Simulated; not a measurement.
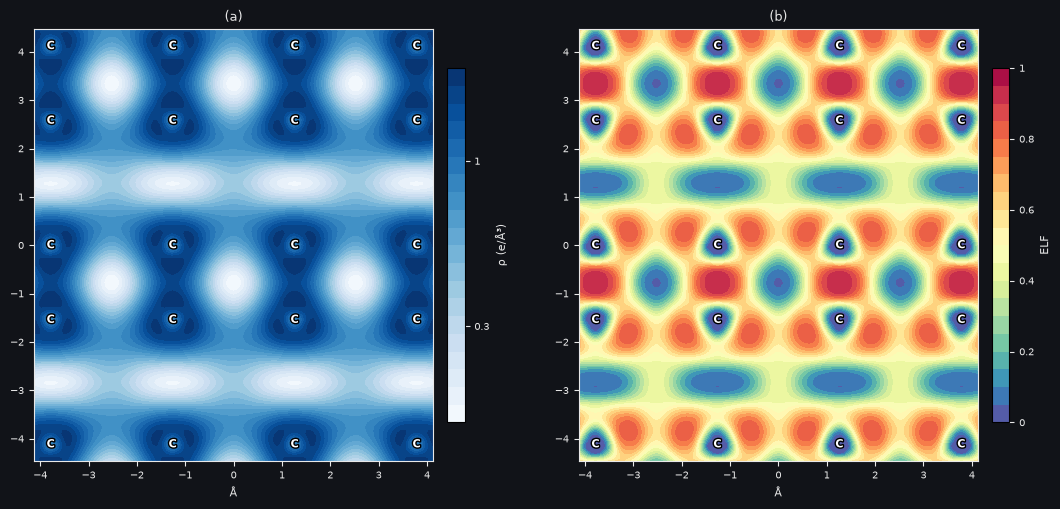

C. (a) valence pseudo-density; (b) ELF on the (100) plane of the conventional cell.

Space group P6₃/mmc; computed pressure about −6 GPa in this cell.

These are results of Kohn-Sham DFT of a periodic cell, PBEsol with D3(BJ)-ATM, built-in PAW earlier set, not measurements.

The density is the valence pseudo-density of a PAW calculation; it isn't the true density close to the nuclei.

```cif
data_structure
_symmetry_space_group_name_H-M 'P 1'
_symmetry_Int_Tables_number 1
_cell_length_a 2.5221
_cell_length_b 2.5221
_cell_length_c 4.1186
_cell_angle_alpha 90.000
_cell_angle_beta 90.000
_cell_angle_gamma 120.000
_cell_volume 22.69
loop_
_atom_site_label
_atom_site_type_symbol
_atom_site_fract_x
_atom_site_fract_y
_atom_site_fract_z
_atom_site_occupancy
C1 C 0.66667 0.33333 0.93750 1
C2 C 0.33333 0.66667 0.06250 1
C3 C 0.33333 0.66667 0.43750 1
C4 C 0.66667 0.33333 0.56250 1
```

Question: Describe what can be read from this map.

Answer: Atoms in the plane: C.
Atoms just off the plane (C, 0.7 Å away) can leave unmarked features too.
C–C (1.54 Å): ρ is about 1.6 e/Å³ halfway; the ELF peaks at about 0.95 between the atoms, as expected for localised, covalent bonding.
Between the atoms the lowest density in this plane is 0.15 e/Å³.

Question: Metal or insulator at this level of theory?

Answer: It is gapped, with a Kohn–Sham gap of 3.1 eV on the k-point mesh, an upper bound to the gap of this method.

Timing: the run behind this (4 atoms in its input) took 2.7 s of wall time on 2 threads of Arm Neoverse V1, with a peak memory of 0.31 GiB. Command: `dft run input.yaml --threads 2 --pin off --max-ram 5120MiB --backend cpu --events-out ev --progress --plain --runs-dir out`. The host was shared with other jobs. The program was a development build.
